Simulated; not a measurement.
**Where Si_N puts its levels in the gap of AlN (F-43m)**

Charge states of Si_N in AlN (F-43m), set against the band edges. Model: a cell of 54 host atoms with 1 N taken out and 1 Si put in.

Method: place-levels on r2SCAN runs: charge-transition levels and formation energies with image-charge correction and potential alignment at the atomic sites; PAW set soft_1.

## (1) The starting structure

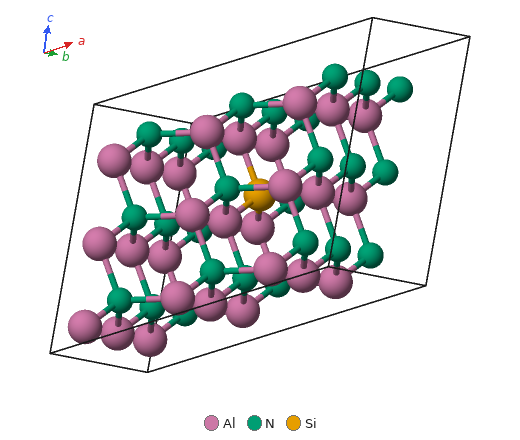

The starting structure, seen slightly off an axis (aluminium pink, nitrogen teal, silicon orange).

The cell holds 54 atoms: 27 Al, 26 N and 1 Si. Cell: a = 9.269 Å, b = 9.269 Å, c = 9.269 Å, α = 60.0°, β = 60.0°, γ = 60.0°. It derives from AlN (space group F-43m). Nearest the centre at fractional (0.417, 0.417, 0.417): Si28 at 0.00 Å, Al29 at 1.89 Å, Al45 at 1.89 Å, Al33 at 1.89 Å, Al27 at 1.89 Å, N30 at 3.09 Å, N24 at 3.09 Å, N12 at 3.09 Å.

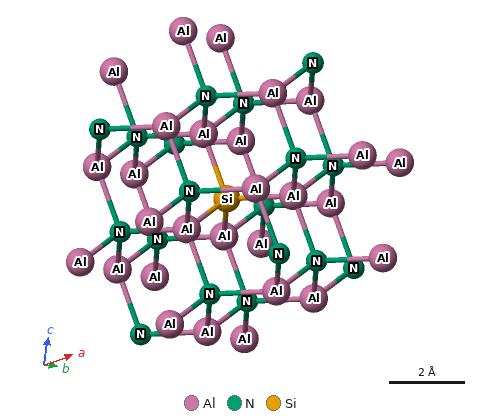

The atoms within 5 Å of the centre.

Structure file:

```xyz
54
Lattice="0.0000 6.5542 6.5542 6.5542 0.0000 6.5542 6.5542 6.5542 0.0000" Properties=species:S:1:pos:R:3 pbc="T T T"
Al    0.0000    0.0000    0.0000
N     1.0924    1.0924    1.0924
Al    2.1847    2.1847    0.0000
N     3.2771    3.2771    1.0924
Al    4.3695    4.3695    0.0000
N     5.4618    5.4618    1.0924
Al    2.1847    0.0000    2.1847
N     3.2771    1.0924    3.2771
Al    4.3695    2.1847    2.1847
N     5.4618    3.2771    3.2771
Al    6.5542    4.3695    2.1847
N     7.6466    5.4618    3.2771
Al    4.3695    0.0000    4.3695
N     5.4618    1.0924    5.4618
Al    6.5542    2.1847    4.3695
N     7.6466    3.2771    5.4618
Al    8.7389    4.3695    4.3695
N     9.8313    5.4618    5.4618
Al    0.0000    2.1847    2.1847
N     1.0924    3.2771    3.2771
Al    2.1847    4.3695    2.1847
N     3.2771    5.4618    3.2771
Al    4.3695    6.5542    2.1847
N     5.4618    7.6466    3.2771
Al    2.1847    2.1847    4.3695
N     3.2771    3.2771    5.4618
Al    4.3695    4.3695    4.3695
Si    5.4618    5.4618    5.4618
Al    6.5542    6.5542    4.3695
N     7.6466    7.6466    5.4618
Al    4.3695    2.1847    6.5542
N     5.4618    3.2771    7.6466
Al    6.5542    4.3695    6.5542
N     7.6466    5.4618    7.6466
Al    8.7389    6.5542    6.5542
N     9.8313    7.6466    7.6466
Al    0.0000    4.3695    4.3695
N     1.0924    5.4618    5.4618
Al    2.1847    6.5542    4.3695
N     3.2771    7.6466    5.4618
Al    4.3695    8.7389    4.3695
N     5.4618    9.8313    5.4618
Al    2.1847    4.3695    6.5542
N     3.2771    5.4618    7.6466
Al    4.3695    6.5542    6.5542
N     5.4618    7.6466    7.6466
Al    6.5542    8.7389    6.5542
N     7.6466    9.8313    7.6466
Al    4.3695    4.3695    8.7389
N     5.4618    5.4618    9.8313
Al    6.5542    6.5542    8.7389
N     7.6466    7.6466    9.8313
Al    8.7389    8.7389    8.7389
N     9.8313    9.8313    9.8313
```

Screening for the image-charge correction: ε∞ = 4.64, ε0 = 8.51, computed on the host (DFPT, PBEsol, on the r2SCAN cell), and a cell off the functional's own equilibrium shifts the ionic part.

The cell's shortest repeat is 9.3 Å.

## (2) The runs of each charge state

A transition level is the Fermi level at which two charge states cost the same, so each charge needs its own total energy, at its own relaxed structure.

Random displacements of about 0.05 Å break the site symmetry at the start, so that the relaxation can reach a distorted minimum if there is one. Forces are taken at one point at (¼, ¼, ¼). The cell holds 1 electron more than the neutral one, with a uniform background that keeps it neutral on the whole.

The sampling was tested on the host first: at the k-points planned (1x1x1 shifted 0.25 0.25 0.25) its energy lies 0.045 eV an atom from the dense-mesh value, so the final energies take a denser sampling.

One of the inputs; charge, spin and start change from state to state.

Contents of qm1.relax/input.yaml:

```yaml
crystal:
  lattice:
    - [0.0, 2.18472995, 2.18472995]
    - [2.18472995, 0.0, 2.18472995]
    - [2.18472995, 2.18472995, 0.0]
  atoms:
    - { symbol: Al, position: [0.0, 0.0, 0.0] }
    - { symbol: "N", position: [0.25, 0.25, 0.25] }
  supercell: [3, 3, 3]
  defects: [{ substitution: { at: 27, symbol: Si } }]
total_charge: -1
basis:
  ecutwfc: 500
  xc_grid: 2
hamiltonian:
  xc: r2scan
  pseudopotentials: { kind: paw, paw: { folder: soft_1 } }
kpoints:
  mp_grid: { grid: [1, 1, 1], shift: [0.25, 0.25, 0.25] }
scf:
  occupations: { method: fixed }
  max_iter: 80
output:
  forces: true
  charged_corrections: { epsilon: 4.64, static_epsilon: 8.51 }
relax:
  f_tol: 0.02
  max_steps: 80
  random_displacement: { amplitude: 0.05, seed: 4435 }
checkpoint:
  write: "../qm1.relax.run"
  compress: false
  write_wavefunctions: true
  write_every: 100000
```

Started as:

```console
$ dft run input.yaml --threads 4 --pin off --max-ram 7536MiB --backend cpu --events-out ev --progress --plain --runs-dir out
```

Defect states can disperse in a cell of this size, so the energy is taken again at a 2×2×2 shifted mesh, on the relaxed structure.

The run of this state that the levels use, under r2SCAN:

Contents of qm1.point/input.yaml:

```yaml
crystal:
  checkpoint: "../qm1.relax.run"
  host: checkpoint
total_charge: -1
basis:
  ecutwfc: 500
  xc_grid: 2
hamiltonian:
  xc: r2scan
  pseudopotentials: { kind: paw, paw: { folder: soft_1 } }
kpoints:
  mp_grid: { grid: [2, 2, 2], shift: [0.5, 0.5, 0.5] }
scf:
  occupations: { method: fermi_dirac, width: 0.01 }
  max_iter: 80
output:
  forces: true
  eigenvalues: true
  charged_corrections:
    epsilon: 4.64
    static_epsilon: 8.51
    defect_position: [0.416667, 0.416667, 0.416667]
  eigenstates: { localisation: true }
  populations: true
  band_densities: [{ bands: [v1, v1] }, { bands: [c1, c1] }]
  write_density: true
  write_potential: true
  volumetric_format: npy
  elf: true
checkpoint:
  read: "../qm1.relax.run"
  write: "../qm1.point.run"
  compress: false
  write_wavefunctions: false
  write_every: 100000
```

Relaxations under r2SCAN at one point at (¼, ¼, ¼); times on 4 threads of Arm Neoverse V1, shared host:

```
charge  moment (μB)  occupations        outcome  steps  largest displacement against the far atoms (Å)     time
    −1            0        fixed      converged      6                                            0.26     50 s
     0            1        fixed      converged     10                                            0.33  3.5 min
    +1            0        fixed  not converged      -                                               -     52 s
    +1            0  fermi-dirac      converged     19                                            0.39  2.9 min
    +1            2        fixed      converged      7                                            0.38  2.4 min
```

Single points under r2SCAN at a 2×2×2 shifted mesh; times on 4 threads of Arm Neoverse V1, shared host:

```
charge  moment (μB)  occupations    outcome     time
    −1            0  fermi-dirac  converged     47 s
     0            1  fermi-dirac  converged  2.3 min
    +1            0  fermi-dirac  converged     51 s
    +1            2  fermi-dirac  converged  2.1 min
```

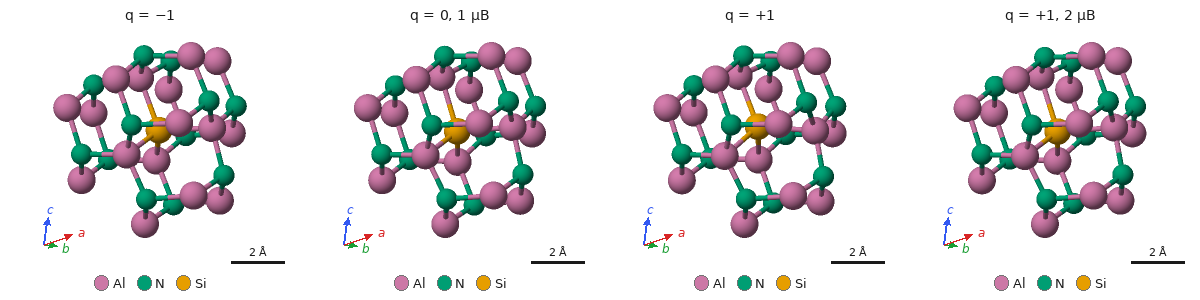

The structures near the centre after relaxation with r2SCAN, by charge.

Distances (Å) from Si28 to the nearest atoms after relaxation with r2SCAN:

```
charge  moment (μB)       1.       2.       3.       4.      5.      6.
    −1            0  Al 2.15  Al 2.15  Al 2.15  Al 2.15  N 3.16  N 3.17
     0            1  Al 2.17  Al 2.18  Al 2.19  Al 2.23  N 3.09  N 3.09
    +1            0  Al 2.18  Al 2.18  Al 2.23  Al 2.39  N 2.82  N 2.96
    +1            2  Al 2.18  Al 2.26  Al 2.26  Al 2.26  N 3.10  N 3.10
```

## (3) Placing the levels, r2SCAN

A charged cell interacts with its images and the background, and its potential has another zero than the host's. place-levels removes the first by a point-charge model, screened by the static dielectric constant since the ions have relaxed around the charge, and the second by comparing potentials at atoms far from the defect.

The host is a run of the defect-free crystal in the same cutoffs, grids and k-points, so that basis and sampling errors cancel in part in the differences. The host is run in a cell of 2 atoms on a matching mesh. Its band edges are searched through the zone by a band path, so the gap is smaller than, or equal to, that on the mesh. Chemical potentials are energies per atom of N (N2 molecule) and Si (diamond), run with the same functional and cutoff.

Contents of levels.point.yaml:

```yaml
host:
  run: host.point.run
states: [qm1.point.run, q0_M1.point.run, qp1.point.run, qp1_M2.point.run]
geometry_from:
  qm1.point.run: qm1.relax.run
  q0_M1.point.run: q0_M1.relax.run
  qp1.point.run: qp1.relax_smeared.run
  qp1_M2.point.run: qp1_M2.relax.run
  host.point.run: host.relax.run
chemical_potentials:
  "N":
    energy: -384.814403
    dataset: "<sha256 of the dataset>"
  Si:
    energy: -639.06578
    dataset: <sha256 of the dataset>
epsilon: 4.64
static_epsilon: 8.51
vertical:
  - { from: qm1.point.run, to: qm1.point_neutral.run }
  - { from: qp1.point.run, to: qp1.point_neutral.run }
  - { from: qp1_M2.point.run, to: qp1_M2.point_neutral.run }
```

Started as:

```console
$ dft place-levels levels.point.yaml -- --threads 4 --pin off --max-ram 7536MiB
```

Numbers of over 12 decimals in the logs are rounded to 6 here.

Output:

```text
[... repeated set-up lines and file paths are left out, and long positions are rounded to six places ...]
(+1/0) 1.813 eV above the valence edge, 2.105 eV under the conduction edge
(0/-1) 2.685 eV above the valence edge, 1.233 eV under the conduction edge
formation energy of charge +1: +8.071 eV with the Fermi level at the valence edge
formation energy of charge 0: +9.884 eV with the Fermi level at the valence edge
formation energy of charge -1: +12.569 eV with the Fermi level at the valence edge
vertical -1 to 0: no energy, since no alignment is typed
  the change from vertical[0].from (qm1.point.run) to vertical[0].to (qm1.point_neutral.run): by its potential at epsilon 4.64 it stands at 0.415 0.415 0.419, with an rms radius of about 1.8 Å (1.0 1.0 1.2 Å across the planes of the cell's vectors); [...]
vertical +1 to 0: no energy, since no alignment is typed
  the change from vertical[1].from (qp1.point.run) to vertical[1].to (qp1.point_neutral.run): by its potential at epsilon 4.64 it stands at 0.429 0.384 0.417, with an rms radius of about 2.1 Å (1.2 1.5 0.9 Å across the planes of the cell's vectors); [...]
vertical +1 to 0: no energy, since no alignment is typed
  the change from vertical[2].from (qp1_M2.point.run) to vertical[2].to (qp1_M2.point_neutral.run): by its potential at epsilon 4.64 it stands at 0.417 0.416 0.410, with an rms radius of about 1.6 Å (1.0 1.0 0.7 Å across the planes of the cell's vectors); [...]
  edges by r2scan, gap 3.918 eV; the host is sampled to repeats of 18.54 Å
  the defect's cells are sampled to repeats of 18.54 Å, like sampling
  charge +1: -25320.7153 eV with its correction of +0.415 eV, at epsilon 8.51, aligned at sites: +0.1192 eV, mean over 19 atomic sites at or beyond 4.63 Å from the host's site at [0.4168, 0.4168, 0.4168] by the defect at [0.4167, 0.4167, 0.4167], with [...]
  charge 0: +0.000 eV for its dipole among its images, +0.000 omitted
  charge -1: -25302.8158 eV with its correction of +0.125 eV, at epsilon 8.51, aligned at sites: +0.1711 eV, mean over 19 atomic sites at or beyond 4.63 Å from the host's site at [0.4168, 0.4168, 0.4168] by the defect at [0.4167, 0.4167, 0.4167], with [...]
  charge +1: states[2] (qp1.point.run) stands 0.455 eV higher, with a moment of 0.00 μB against 2.00
  states[2] (qp1.point.run): levels filled in part (TS 0.006 eV): its energy is of no whole electron's
  of states[3] (qp1_M2.point.run): its sublattices stand up to 0.0034 Å off the host's, which by the two runs' forces adds about +0.01 eV to its energy against the host's, and moves the band edges: relax the crystal first, and build the cells on it; [...]
  of states[1] (q0_M1.point.run): its alignment with the host at atomic sites is doubtful: the mean over the far sites moves by +0.1573 eV from their farther parts to their nearer, more than 0.05 eV. [...]
  of states[0] (qm1.point.run): its alignment with the host at atomic sites is doubtful: the mean over the far sites moves by +0.3008 eV from their farther parts to their nearer, more than 0.05 eV. [...]
  of states[2] (qp1.point.run): it parts from the run at its places by a charge that spreads by about 1.5 Å along one vector (1.3 Å or more is wide), by its potential at epsilon 4.64, taken for that of held ions (one typed too small widens it), where the cell [...]
  of vertical[0].to (qm1.point_neutral.run): stability_check_not_made
  vertical[1].from (qp1.point.run): levels filled in part (TS 0.006 eV): its energy is of no whole electron's
  of vertical[1].from (qp1.point.run): it parts from the run at its places by a charge that spreads by about 1.5 Å along one vector (1.3 Å or more is wide), by its potential at epsilon 4.64, taken for that of held ions (one typed too small widens it), where [...]
  of vertical[1].to (qp1.point_neutral.run): stability_check_not_made
  of vertical[2].from (qp1_M2.point.run): its sublattices stand up to 0.0034 Å off the host's, which by the two runs' forces adds about +0.01 eV to its energy against the host's, and moves the band edges: relax the crystal first, and build the cells on it; [...]
  of vertical[2].to (qp1_M2.point_neutral.run): it set out from the moments of a save, which an earlier run chose (saved_moments_taken); stability_check_not_made
```

Wall time 0.46 s (4 threads of Arm Neoverse V1, shared host).

Levels between the charges placed, in eV above the valence top:

```
        gap (eV)  (+1/0)  (0/−1)
r2SCAN      3.92    1.81    2.69
```

Corrections by state:

```
charge  moment (μB)  image terms and alignment (eV)  band filling (eV)  ε used  over the lowest of its charge, as the program ranks them, band filling apart (eV)
    +1          2.0                           0.415                  -    8.51                                                                              0.000
     0          1.0                           0.000                  -       -                                                                              0.000
    −1          0.0                           0.125                  -    8.51                                                                              0.000
    +1          0.0                           0.401                  -    8.51                                                                              0.455
```

The charged structures listed were also run neutral, and place-levels reads from each pair, by the potential or the spins, how wide the charge is by which they differ; that can be the carrier of either run.

```
charge  rms radius (Å)  spread where it is widest against the cell (Å)  wide from (Å)  reading
    +1             1.6                                            1.05           1.31   narrow
    −1             1.8                                            1.19           1.31   narrow
```

The neutral runs of these pairs need not share the spin of the lowest neutral state, and very wide values only mean spread over the cell.

From the program's caveats on the states, each cut to its opening words:

- charge +1 (2 μB): its sublattices stand up to 0.0034 Å off the host's, which by the two runs' forces adds about +0.01 eV to its energy against the host's, and moves the band [...]
- charge +1 (2 μB), 0 (1 μB): flagged: stability check not made
- charge 0 (1 μB): its alignment with the host at atomic sites is doubtful: the mean over the far sites moves by +0.1573 eV from their farther parts to their nearer, more than [...]
- charge −1: its alignment with the host at atomic sites is doubtful: the mean over the far sites moves by +0.3008 eV from their farther parts to their nearer, more than [...]
- charge +1: it parts from the run at its places by a charge that spreads by about 1.5 Å along one vector (1.3 Å or more is wide), by its potential at epsilon 4.64, taken [...]
- charge +1: the host's ions (past the first shell or, of a walk that freed a part, those that it held) aren't shown at rest: they stand up to 0.122 Å off their sites, 2.13 [...]

Chemical potentials of the elements' reference phases, run alike. Formation energy by charge state (elemental references; gap 3.92 eV):

```
charge  at valence top (eV)  at conduction bottom (eV)  correction included (eV)
    +1                 8.07                      11.99                      0.42
     0                 9.88                       9.88                      0.00
    −1                12.57                       8.65                      0.12
```

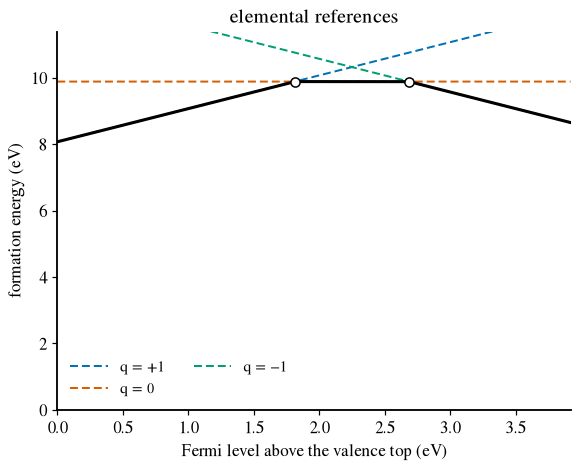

Formation energy against Fermi level; the thick line follows the lowest charge state and circles mark the transition levels.

Charge transition levels, in eV, zero at the valence-band top of the host:

```
      conduction bottom  valence top
Si_N               3.92         0.00
```

```
       level  energy (eV)
Si_N  (+1/0)         1.81
Si_N  (0/−1)         2.69
```

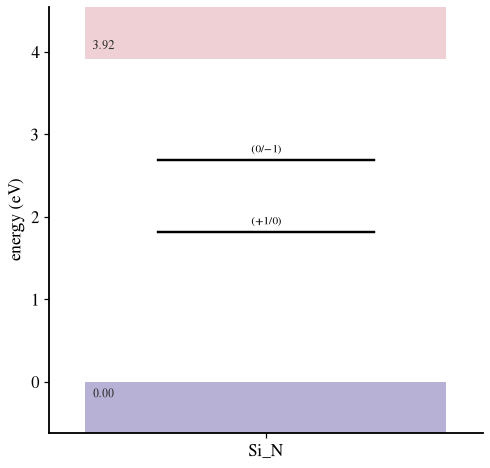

Charge transition levels. Shaded: valence and conduction bands.

## (4) Results

- gap of the host: 3.92 eV (r2SCAN)
- level (plus 1/0): 1.81 eV above the valence top
- level (0/minus 1): 2.69 eV above the valence top
- lowest of the charges placed, just above the valence top (0.02 eV): +1
- lowest of the charges placed, just below the conduction bottom (0.02 eV): −1
- lowest formation energy at mid-gap of the charges run, elemental references: 9.88 eV

**Reading.** Of the charges placed (−1, 0 and +1), the lowest changes at 1.81 eV (+1/0) and 2.69 eV (0/−1) above the valence top, in a gap of 3.92 eV. Charges above +1 and below −1 were not placed, so these runs say nothing of levels that involve them. States placed: +1 at 2 μB and 0 μB; 0 at 1 μB; −1 at 0 μB. Other spin states or structures, where not listed, weren't placed. Si is taken at its element; compounds, which aren't counted here, bound the chemical potentials and would shift these formation energies. The program doubts the alignment of potentials for at least one state, a sign that the cell is small. Keep in mind: r2SCAN makes the gap too small and tends to spread out bound carriers; where a gas molecule sets a chemical potential or the host's formation energy, its binding is uncorrected; force components of up to 0.43 eV/Å remain in a run at the final settings.

[Logs are printed without paths, hosts, clocks, repeated set-up lines and the standing remarks that a program may print on its own settings, such as how far it seeks lower states.]

[Hosts, paths, dates, database ids (printed as entryN), source tags and the programs' standing remarks are cut or masked in the printed files.]

[Where a table of states has a column of steps, it counts the stored structures, which are thinned; the runs took as many ionic steps or more.]

[A defect's name tells the site on which it was built; relaxed atoms can leave that site.]

[For some hosts the program warned that the k-mesh of the response run may be too coarse for force constants and the static dielectric constant; such warnings are not shown here.]
